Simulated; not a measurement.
# Screening in In2S3 (R-3c), part 2 of 2

Wanted: ε∞ of In2S3 (R-3c) from perturbation theory, a sum over states and the RPA step of G0W0, with cost.

Linear response on PBEsol, plane waves, PAW. Known limits of the many-body steps: not at the basis limit; no spin-orbit coupling.

So far. Step 2 (Response to a homogeneous field): One over ε∞ averages 0.11, well under the quarter of exact exchange in PBE0, which by this rule of thumb may open the gap too far. Step 3 (Independent-particle spectrum): The sum gives ε∞ = 10.02 and 9.73 without local fields.

### Step 3. Independent-particle spectrum (continued)

Level of this step: independent-particle optics on PBEsol, plane waves, PAW.

Independent particles, no local fields, Gaussian width 0.2 eV. ε₁ against photon energy:

```csv
photon energy (eV),xx=yy,zz
0,9.98,9.69
1,10.7,10.9
2,12.1,12.2
3,14.2,10.8
4,4.93,4.69
5,6.08,5.45
6,-0.860,0.980
7,-2.63,-1.62
8,-1.75,-1.06
9,-2.09,-1.89
10,-1.83,-2.33
11,-1.63,-1.68
12,-1.21,-1.13
13,-0.819,-0.916
14,-0.487,-0.549
15,-0.296,-0.267
16,-0.0363,-5.4e-4
17,0.0628,0.105
18,0.393,0.414
19,0.353,0.294
20,0.298,0.252
21,0.436,0.393
22,0.429,0.452
23,0.477,0.513
24,0.512,0.550
25,0.629,0.658
```

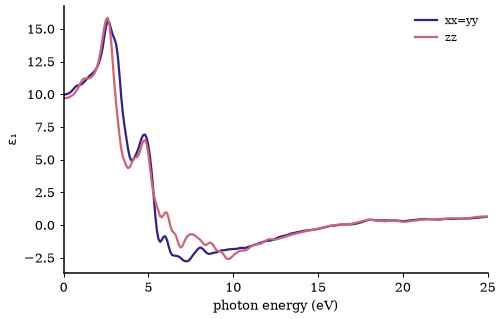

ε₁ against photon energy.

### Step 4. RPA screening from the G0W0 run

Now the one-shot GW correction: screening in the RPA, then the self-energy of the levels asked for.

This step: G0W0 on PBEsol, plane waves, PAW.

input.yaml

```yaml
crystal:
  lattice:
    - [3.2805, 1.8939975581, 5.8566666667]
    - [-3.2805, 1.8939975581, 5.8566666667]
    - [0.0, -3.7879951162, 5.8566666667]
  atoms:
    - { symbol: In, position: [0.3554877276, 0.3554877276, 0.3554877276] }
    - { symbol: In, position: [0.1445122724, 0.1445122724, 0.1445122724] }
    - { symbol: In, position: [0.6445122724, 0.6445122724, 0.6445122724] }
    - { symbol: In, position: [0.8554877276, 0.8554877276, 0.8554877276] }
    - { symbol: S, position: [0.5471086967, 0.9528913033, 0.25] }
    - { symbol: S, position: [0.25, 0.5471086967, 0.9528913033] }
    - { symbol: S, position: [0.9528913033, 0.25, 0.5471086967] }
    - { symbol: S, position: [0.4528913033, 0.0471086967, 0.75] }
    - { symbol: S, position: [0.75, 0.4528913033, 0.0471086967] }
    - { symbol: S, position: [0.0471086967, 0.75, 0.4528913033] }
kpoints:
  mp_grid: { grid: [4, 4, 4] }
hamiltonian:
  xc: pbesol
scf:
  occupations: { method: fixed }
gw:
  n_empty_bands: 1098
  ecut_chi: 170.0
  qp_bands: [v3, c3]
  qp_kpoints: band_edges
  screening: { model: contour_deformation }
```

Started as:

```bash
dft run input.yaml --threads 3 --pin off --max-ram 92160MiB --backend cuda --events-out ev --progress --plain --runs-dir out --devices 1 --max-vram 13GiB
```

Numbers of over 12 decimals in the logs are rounded to 6 here.

Log:

```text
GPUs: using 1 of 1 available (devices: 1).
[...]
GPU FFT provider: cuFFT
GPU libraries: cuBLAS 13.8.2, cuFFT 12.4.0, cuSOLVER 12.3.4
Crystal: 10 atoms, lattice volume = 218.334 Å³
Basis set: ecut = 420 eV, 4243 PW (Γ)
Bands: 54, of which v1, the nominal top of the filled ones, is band 44 counted from 1 (43 counted from 0)
Symmetry: 12 space group operations
[...]
k-points: 13 of 64
[...]
1    43      6.8106   -18.2296     2.0032   -15.6516  0.7254     6.2123     6.2359  root
[...]
12    44      6.7175   -18.5010     2.0229   -15.8960  0.7265     6.1106     6.1354  root
    12    45      9.1865   -10.5769    -3.8880   -14.6475  0.7620     9.3700     9.3690  root
    12    46      9.1865   -10.5769    -3.8880   -14.6475  0.7620     9.3700     9.3690  root
    12    47     10.4578    -9.4283    -4.3111   -13.9416  0.7669    10.6615    10.6600  root
[key lines of the parts left out:]
SCF converged after 7 iterations
Free energy (F): -27416.745158 eV
Fermi energy:    6.947894 eV
```

It took 3.3 min on 1 × NVIDIA H100 80GB HBM3 (shared by 6 runs) with 3 threads of AMD EPYC 7R13 (Zen 3), shared host; peak memory 5.4 GiB.

This step gave:

| Quantity | Value |
| --- | --- |
| bands summed | 1142 |
| RPA ε∞ on this mesh (eigenvalues) | 10.22, 11.21, 11.21 |
| plane waves in the screening matrix | 1087 |
| G0W0 gap on the mesh | 1.295 eV |
| k of the valence top | 0, 0, 0.25 |
| k of the conduction bottom | 0, 0, 0 |
| starting gap on the mesh | 0.5612 eV |
| least direct G0W0 gap on the computed points | 1.452 eV |

The gap on the mesh goes from 0.56 eV to 1.30 eV, a correction of +0.73 eV. Between the two edge states, bare exchange in place of the xc potential would open the gap by 6.35 eV, and correlation takes back 5.61 eV.

Mean over the mesh in bins of 0.25 1/Å. The static inverse dielectric function, diagonal by length of q+G:

```csv
length of q+G (Å⁻¹),"static inverse dielectric function, diagonal"
0.30,0.142
0.78,0.256
1.25,0.397
1.76,0.540
2.26,0.661
2.75,0.750
3.25,0.817
3.75,0.870
4.25,0.911
4.75,0.939
5.25,0.958
5.75,0.972
6.25,0.982
6.65,0.987
```

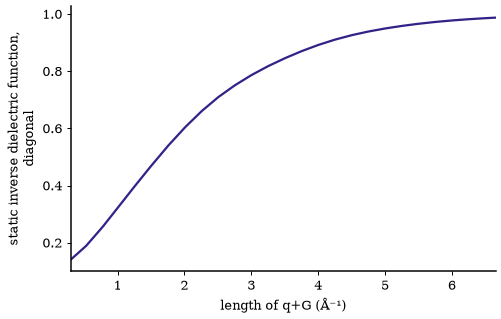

Static inverse dielectric function, diagonal against length of q+G.

### Step 5. The values together

Times are wall times on 1 × NVIDIA H100 80GB HBM3 (shared by 6 runs) with 3 threads of AMD EPYC 7R13 (Zen 3), shared host, good to a factor of about two.

```csv
method,mesh,"ε∞, low",middle,high,mean,time
perturbation theory (local fields and xc kernel),4×4×4 (response on 512 points),9.26,9.50,9.50,9.42,55 s
sum over states (no local fields),4×4×4,9.73,10.02,10.02,9.92,73 s
"RPA with local fields, on the GW mesh",4×4×4,10.22,11.21,11.21,10.88,3.3 min
```

### Step 6. What came out

```json
{
 "perturbation theory (local fields and xc kernel)": "9.26, 9.50, 9.50",
 "sum over states (no local fields)": "9.73, 10.02, 10.02",
 "RPA with local fields, on the GW mesh": "10.22, 11.21, 11.21"
}
```

What this shows: Mean Born effective charge: In1 3.86, S5 -2.57 e. Distinct peaks of the ε₂ (xx=yy) stand at 3.4 and 5.3 eV; the one at 5.3 eV is strongest. The most distinct maxima of the loss function (xx=yy) lie at 17.2 and 20.1 eV, the highest at 17.2 eV. The sum without local fields gives 9.92 in the mean against 9.42 by perturbation theory; local fields lower ε∞ and the xc kernel gives part of it back, though the sum also carries the error of its own mesh. The RPA values on the 4×4×4 mesh average 1.16 times those of perturbation theory (means 10.88 and 9.42). Without the xc kernel RPA should lie a little lower; it lies higher here. Perturbation theory sums its response on a denser mesh of its own, so the coarser sum of the GW run is the likely cause. PBEsol usually puts the gap too low, which tends to raise ε∞. Ions are clamped, so the lattice part of the static constant is not in these numbers.

[Paths, hosts, dates, memory and timing lines, banners, echoed tables and standing remarks are left out of the program output.]

[Logs are printed without paths, hosts, clocks, repeated set-up lines and the standing remarks that a program may print on its own settings, such as how far it seeks lower states.]

[Runs of the session that timed out or met a known fault of the program may be left out.]

[Cells called generated may have been cut or substituted from an entry of the Crystallography Open Database or the Materials Project.]

[Hosts, paths, dates, database ids (printed as entryN), source tags and the programs' standing remarks are cut or masked in the printed files.]
